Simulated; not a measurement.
# ZnO: why a crystal expands when it is heated

Zincite (ZnO), hexagonal, space group P6₃mc (No. 186). Phonons at six volumes (LDA) give the vibrational free energy that is added to the static energy. Triangles mark the minima; the curves are shifted so that they don't overlap.

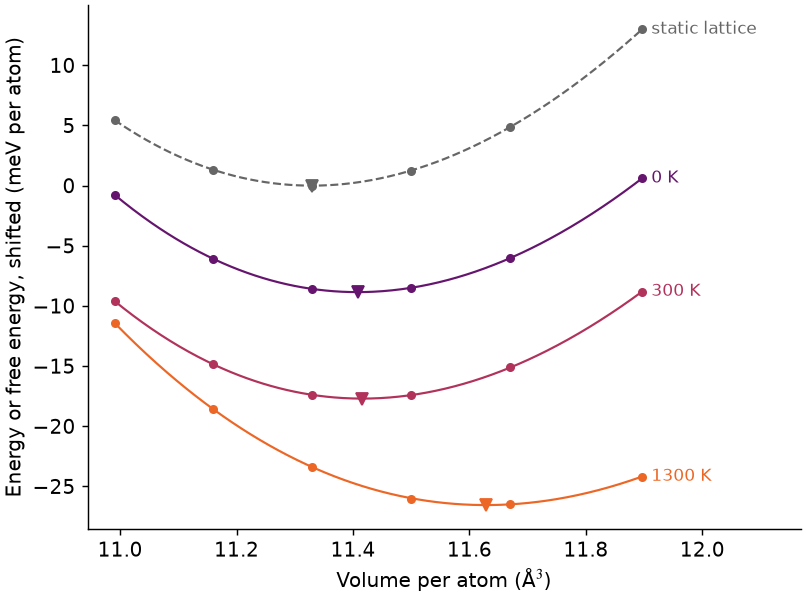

Zero-point vibrations alone move the best volume from 11.33 to 11.41 Å³ per atom, by 0.70 %. At 1300 K the minimum lies at 11.63 Å³, 1.9 % above that at 0 K. Where phonons soften on expansion, a larger volume gains entropy, and with temperature that outweighs the elastic cost.

Values given without a source come from calculations.

Measured cost: 4 min on 4 threads of Arm Neoverse V2, shared host (DFPT phonons, LDA, ZnO, 4 atoms, k-mesh 9×9×6, cutoff 420 eV, q-mesh 3×3×2).
